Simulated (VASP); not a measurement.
Run report: Ti₂O, single-point calculation at one volume of an equation of state

The run: single-point calculation at one volume of an equation of state of Ti₂O (P-3m1, 3 atoms in the cell). Method and program: Kohn-Sham DFT of a periodic cell, PBEsol, VASP PAW PBE potentials, recommended, no spin polarisation (VASP 6.6.1).

The structure derives from an entry of the Crystallography Open Database. Its volume is 0.96 times that of the source entry. It belongs to a series of runs on one base structure; here: volume scaled by 0.96.

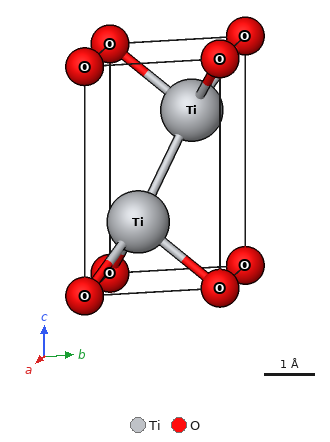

*The structure (ball-and-stick view of the cell of the calculation, seen slightly off an axis). An atom can appear more than once, as a periodic image.*

Summary

- outcome: converged
- space group (tolerance 0.01 Å): P-3m1 (164)
- electrons treated: 30
- free energy: −27.4369 eV
- gap on the k-point mesh: none (metallic)
- pressure: 14.34 GPa
- largest force (length of the vector): 1.304 eV/Å
- hardware: 1 thread of Intel Xeon (Granite Rapids), 192 GiB of memory available, shared host
- wall time: 20 s
- peak memory: 0.18 GiB

Notes

The cell is under a pressure of 14.3 GPa at this level, so it is not at its equilibrium volume.

INCAR
```
SYSTEM = Ti2O
ALGO = Normal
EDIFF = 1E-7
ENCUT = 520
GGA = PS
ISIF = 2
ISMEAR = -1
LASPH = .TRUE.
LCHARG = .FALSE.
LREAL = .FALSE.
LWAVE = .FALSE.
NBANDS = 22
NELM = 80
PREC = Accurate
SIGMA = 0.05
```

KPOINTS
```
k-points
0
G
  10 10 6
  0 0 0
```

POSCAR
```
Ti2O
1.0
    2.8799438119      0.0000000000      0.0000000000
   -1.4399719060      2.4941045026      0.0000000000
    0.0000000000      0.0000000000      4.6493030025
Ti O
2 1
Direct
    0.3333333333      0.6666666667      0.7212600000
    0.6666666667      0.3333333333      0.2787400000
    0.0000000000      0.0000000000      0.0000000000
```

Launch command:
```bash
cat potpaw_PBE.64/Ti_sv/POTCAR potpaw_PBE.64/O/POTCAR > POTCAR
mpirun -np 1 vasp_std > vasp.out
```

OSZICAR
```
N       E                     dE             d eps       ncg     rms          rms(c)
DAV:   1     0.345821810158E+03    0.34582E+03   -0.15186E+04  3168   0.174E+03
DAV:   2     0.102120245776E+02   -0.33561E+03   -0.32071E+03  3372   0.487E+02
DAV:   3    -0.285151484329E+02   -0.38727E+02   -0.37755E+02  5014   0.147E+02
DAV:   4    -0.313148229422E+02   -0.27997E+01   -0.27825E+01  4136   0.352E+01
DAV:   5    -0.314189341431E+02   -0.10411E+00   -0.10410E+00  4274   0.602E+00    0.190E+01
DAV:   6    -0.276212578925E+02    0.37977E+01   -0.18329E+01  4212   0.441E+01    0.606E+00
DAV:   7    -0.274388411538E+02    0.18242E+00   -0.17411E+00  4394   0.104E+01    0.364E+00
DAV:   8    -0.274314257472E+02    0.74154E-02   -0.22183E-01  4180   0.416E+00    0.109E+00
DAV:   9    -0.274354199905E+02   -0.39942E-02   -0.43919E-02  4808   0.199E+00    0.520E-01
DAV:  10    -0.274368941342E+02   -0.14741E-02   -0.86358E-03  4004   0.831E-01    0.696E-02
DAV:  11    -0.274368633988E+02    0.30735E-04   -0.69579E-04  4678   0.342E-01    0.498E-02
DAV:  12    -0.274368617148E+02    0.16840E-05   -0.12589E-04  3774   0.110E-01    0.152E-02
DAV:  13    -0.274368562230E+02    0.54918E-05   -0.55908E-06  4798   0.329E-02    0.427E-03
DAV:  14    -0.274368561478E+02    0.75229E-07   -0.85807E-07  3786   0.100E-02
   1 F= -.27436856E+02 E0= -.27433313E+02  d E =-.708658E-02
```

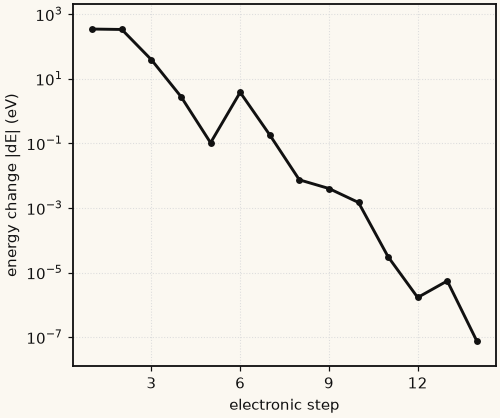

*Convergence of the self-consistent field: energy change |dE| against the electronic step.*

It takes 14 electronic steps. The density is held fixed in the first few steps, and dE rises again when its update begins.

Parts of OUTCAR
```
SYSTEM = Ti2O
   EDIFF = 1E-7
   ENCUT = 520
   GGA = PS
   ISIF = 2
   ISMEAR = -1
   LASPH = .TRUE.
   LREAL = .FALSE.
   NELM = 80
   PREC = Accurate

 Found     72 irreducible k-points:

 Following reciprocal coordinates:
            Coordinates               Weight
  0.000000  0.000000  0.000000      1.000000
  0.100000  0.000000  0.000000      6.000000
  0.200000  0.000000  0.000000      6.000000
  0.300000  0.000000  0.000000      6.000000
  0.400000  0.000000  0.000000      6.000000
  0.500000  0.000000  0.000000      3.000000
   k-points           NKPTS =     72   k-points in BZ     NKDIM =     72   number of bands    NBANDS=     22
   number of dos      NEDOS =    301   number of ions     NIONS =      3
   total plane-waves  NPLWV =  20736
   dimension x,y,z NGX =    24 NGY =   24 NGZ =   36
   dimension x,y,z NGXF=    48 NGYF=   48 NGZF=   72
   ions per type =               2   1
   NGX,Y,Z   is equivalent  to a cutoff of  13.85, 13.85, 12.87 a.u.
   NGXF,Y,Z  is equivalent  to a cutoff of  27.71, 27.71, 25.75 a.u.
 SYSTEM =  Ti2O
   PREC   = accura    normal or accurate (medium, high low for compatibility)
   ISTART =      0    job   : 0-new  1-cont  2-samecut
   ICHARG =      2    charge: 1-file 2-atom 10-const
   ISPIN  =      1    spin polarized calculation?
   LNONCOLLINEAR =      F non collinear calculations
   LSORBIT =      F    spin-orbit coupling
   LASPH  =      T    aspherical Exc in radial PAW
   ENCUT  =  520.0 eV  38.22 Ry    6.18 a.u.   5.35  5.35  8.64*2*pi/ulx,y,z
   NELM   =     80;   NELMIN=  2; NELMDL= -5     # of ELM steps
   EDIFF  = 0.1E-06   stopping-criterion for ELM
   LREAL  =      F    real-space projection
   EDIFFG = 0.1E-05   stopping-criterion for IOM
   NSW    =      0    number of steps for IOM
   IBRION =     -1    ionic relax: 0-MD 1-quasi-New 2-CG
   NFREE  =      0    steps in history (QN), initial steepest desc. (CG)
   ISIF   =      2    stress and relaxation
   ISYM   =      2    0-nonsym 1-usesym 2-fastsym
   POTIM  = 0.5000    time-step for ionic-motion
   TEBEG  =    0.0;   TEEND  =   0.0 temperature during run
   PSTRESS=    0.0 pullay stress
   NELECT =      30.0000    total number of electrons
   NUPDOWN=      -1.0000    fix difference up-down
   EMIN   =  10.00;   EMAX   =-10.00  energy-range for DOS
   EFERMI =   0.00;   METHOD = LEGACY
   ISMEAR =    -1;   SIGMA  =   0.05  broadening in eV -4-tet -1-fermi 0-gaus
   EFERMI_NEDOS =   21; number of points for ismear=-14 and -15
   IALGO  =     38    algorithm
   IMIX   =      4    mixing-type and parameters
     AMIX     =   0.40;   BMIX     =  1.00
     AMIX_MAG =   1.60;   BMIX_MAG =  1.00
  volume/ion in A,a.u.               =      11.13        75.12
  Fermi-wavevector in a.u.,A,eV,Ry     =   1.579622  2.985052 33.949319  2.495205
  Thomas-Fermi vector in A             =   2.679973
   LORBIT       =      0    0 simple, 1 ext, 2 COOP (PROOUT), +10 PAW based schemes
   GGA     = PS    functional components
   LHFCALC =     F    Hartree Fock is set to
   AEXX    =    0.0000 exact exchange contribution
   IVDW    =     0    specifies the selected vdW correction
   LEPSILON=     F    determine dielectric tensor
   LRPA    =     F    only Hartree local field effects (RPA)
 non-spin polarized calculation
  energy-cutoff  :      520.00
  volume of cell :       33.40
 maximum number of plane-waves:       917
 NGX is ok and might be reduce to    24
   NGX = 11   NGY = 11   NGZ = 17

 number of electron      30.0000001 magnetization

 Free energy of the ion-electron system (eV)
  ---------------------------------------------------
  ext. energy  EPLUGINS =         0.00000000
  ---------------------------------------------------
  free energy    TOTEN  =       -27.43685615 eV

  energy without entropy =      -27.42976956  energy(sigma->0) =      -27.43331286

 E-fermi :  10.7866     XC(G=0): -12.9379     alpha+bet :-19.0658

 val. band max:       10.7637635286   @ k =   0.2000   0.0000   0.1667
 cond. band min:      10.8158217271   @ k =   0.3000   0.1000   0.3333
 fundamental gap:      0.0520581984
 Fermi energy:        10.7865533439

 k-point     1 :       0.0000    0.0000    0.0000
  band No.  band energies     occupation
      1     -46.0434      2.00000
      2     -45.8265      2.00000
      3     -22.9640      2.00000
      4     -22.0525      2.00000
      5     -22.0525      2.00000
      6     -21.9280      2.00000
      7     -21.9102      2.00000
      8     -21.9102      2.00000
      9     -10.3639      2.00000
     10       2.9663      2.00000
     11       4.8746      2.00000
     12       4.8746      2.00000
     13       7.1485      2.00000
     14      10.3852      1.99935
     15      11.1789      0.00078
     16      11.2737      0.00012
     17      11.2737      0.00012
     18      11.8014      0.00000
     19      11.8014      0.00000
     20      12.2262      0.00000
     21      12.2262      0.00000
     22      15.2376      0.00000

 k-point     2 :       0.1000    0.0000    0.0000
  band No.  band energies     occupation
      1     -46.0292      2.00000
      2     -45.8217      2.00000
      3     -22.9276      2.00000
      4     -22.1329      2.00000
      5     -22.0744      2.00000
      6     -21.9800      2.00000
      7     -21.9188      2.00000
      8     -21.9155      2.00000
      9     -10.3043      2.00000
     10       3.0768      2.00000
     11       4.4462      2.00000
     12       4.8284      2.00000
     13       7.4944      2.00000
     14       9.8551      2.00000
     15      11.1212      0.00247
     16      11.3378      0.00003
     17      11.5841      0.00000
     18      11.8038      0.00000
     19      11.9891      0.00000
     20      12.4288      0.00000
     21      12.5921      0.00000
     22      14.7207      0.00000

 k-point     3 :       0.2000    0.0000    0.0000
  band No.  band energies     occupation
      1     -45.9908      2.00000
      2     -45.8103      2.00000
      3     -22.8281      2.00000
      4     -22.3155      2.00000
      5     -22.1482      2.00000
      6     -22.1282      2.00000
      7     -21.9346      2.00000
      8     -21.9325      2.00000
      9     -10.1572      2.00000
     10       3.3243      2.00000
     11       3.6488      2.00000
     12       4.6977      2.00000
     13       8.0640      2.00000
     14       9.3246      2.00000
     15      10.5454      1.98406
     16      11.5000      0.00000
     17      11.9383      0.00000
     18      12.2431      0.00000
     19      12.4807      0.00000
     20      13.1730      0.00000
     21      13.1856      0.00000
     22      14.2163      0.00000

 k-point     4 :       0.3000    0.0000    0.0000
  band No.  band energies     occupation
      1     -45.9395      2.00000
      2     -45.7996      2.00000
      3     -22.6983      2.00000
      4     -22.5350      2.00000
      5     -22.3221      2.00000
      6     -22.1902      2.00000
      7     -21.9888      2.00000
      8     -21.9573      2.00000
      9      -9.9922      2.00000
     10       2.9266      2.00000
     11       3.5477      2.00000
     12       4.5228      2.00000
     13       8.1937      2.00000
     14       9.2574      2.00000
     15      10.2400      1.99996
     16      11.8821      0.00000
     17      12.1151      0.00000
     18      12.9575      0.00000
     19      12.9670      0.00000
     20      13.7102      0.00000
     21      13.7145      0.00000
     22      14.6511      0.00000

 k-point     5 :       0.4000    0.0000    0.0000
  band No.  band energies     occupation
      1     -45.8916      2.00000
      2     -45.7970      2.00000
      3     -22.7125      2.00000
      4     -22.6259      2.00000
      5     -22.3801      2.00000
      6     -22.2380      2.00000
      7     -22.0735      2.00000
      8     -21.9792      2.00000
      9      -9.8721      2.00000
     10       2.4614      2.00000
     11       3.6462      2.00000
     12       4.3755      2.00000
     13       7.9334      2.00000
     14       9.3821      2.00000
     15      10.3237      1.99981
     16      12.1323      0.00000
     17      12.3608      0.00000
     18      13.6702      0.00000
     19      13.7100      0.00000
     20      13.9642      0.00000
     21      14.0601      0.00000
     22      14.4553      0.00000

 k-point     6 :       0.5000    0.0000    0.0000
  band No.  band energies     occupation
      1     -45.8696      2.00000
      2     -45.7997      2.00000
      3     -22.7800      2.00000
      4     -22.6347      2.00000
      5     -22.3340      2.00000
      6     -22.2558      2.00000
      7     -22.1360      2.00000
      8     -21.9879      2.00000
      9      -9.8295      2.00000
     10       2.3023      2.00000
     11       3.6669      2.00000
     12       4.3185      2.00000
     13       7.8007      2.00000
     14       9.4131      2.00000
     15      10.4175      1.99875
     16      12.1260      0.00000
     17      12.6032      0.00000
     18      13.9958      0.00000
     19      14.0534      0.00000
     20      14.1287      0.00000
     21      14.2658      0.00000
     22      14.3277      0.00000

 [... further k-points ...]

------------------------ aborting loop because EDIFF is reached ----------------------------------------

  FORCE on cell =-STRESS in cart. coord.  units (eV):
  Direction    XX          YY          ZZ          XY          YZ          ZX
  --------------------------------------------------------------------------------------
  -------------------------------------------------------------------------------------
  Total        2.5809411      2.5809411      3.8055059     -0.0000000     -0.0000000      0.0000000
  in kB      123.8232420    123.8232420    182.5729640     -0.0000000     -0.0000000      0.0000000
  external PRESSURE =     143.4064827 kB  Pullay stress =       0.0000000 kB

 VOLUME and BASIS-vectors are now :
 -----------------------------------------------------------------------------
  energy-cutoff  :      520.00
  volume of cell :       33.40
      direct lattice vectors                 reciprocal lattice vectors
     2.879943812  0.000000000  0.000000000     0.347228997  0.200472755  0.000000000
    -1.439971906  2.494104503  0.000000000     0.000000000  0.400945509  0.000000000
     0.000000000  0.000000000  4.649303002     0.000000000  0.000000000  0.215086003

 POSITION                                       TOTAL-FORCE (eV/Angst)
 -----------------------------------------------------------------------------------
     -0.00000      1.66274      3.35336         0.000000      0.000000      1.303758
      1.43997      0.83137      1.29595        -0.000000     -0.000000     -1.303758
      0.00000      0.00000      0.00000        -0.000000      0.000000      0.000000
 -----------------------------------------------------------------------------------
    total drift:                               -0.000000      0.000000      0.000000

  FREE ENERGIE OF THE ION-ELECTRON SYSTEM (eV)
  ---------------------------------------------------
  free  energy   TOTEN  =       -27.4368561478 eV

  energy  without entropy=      -27.4297695642  energy(sigma->0) =      -27.43331286
```

CONTCAR
```
Ti2O
   1.00000000000000
     2.8799438119000000    0.0000000000000000    0.0000000000000000
    -1.4399719060000000    2.4941045025999999    0.0000000000000000
     0.0000000000000000    0.0000000000000000    4.6493030024999999
  Ti              O
     2     1
Direct
     0.3333333332999970    0.6666666667000030    0.7212600000000009
     0.6666666667000030    0.3333333332999970    0.2787399999999991
     0.0000000000000000    0.0000000000000000    0.0000000000000000

  0.00000000E+00  0.00000000E+00  0.00000000E+00
  0.00000000E+00  0.00000000E+00  0.00000000E+00
  0.00000000E+00  0.00000000E+00  0.00000000E+00
```

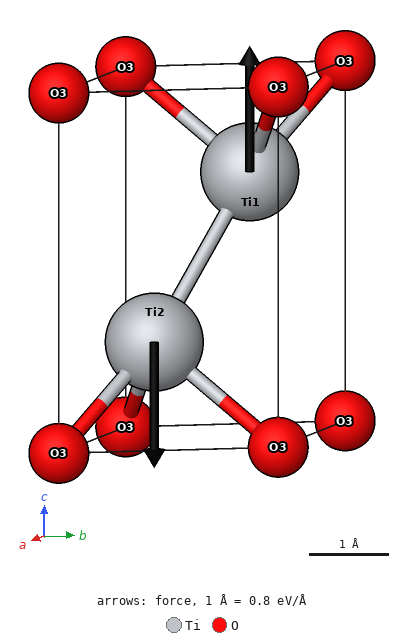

*Forces on the atoms as black arrows (ball-and-stick view of the cell of the calculation, seen slightly off an axis; atoms are numbered from 1 in the order of the input).*

The largest act on Ti1, Ti2 (1.30 eV/Å). The geometry is not a stationary point of this energy.
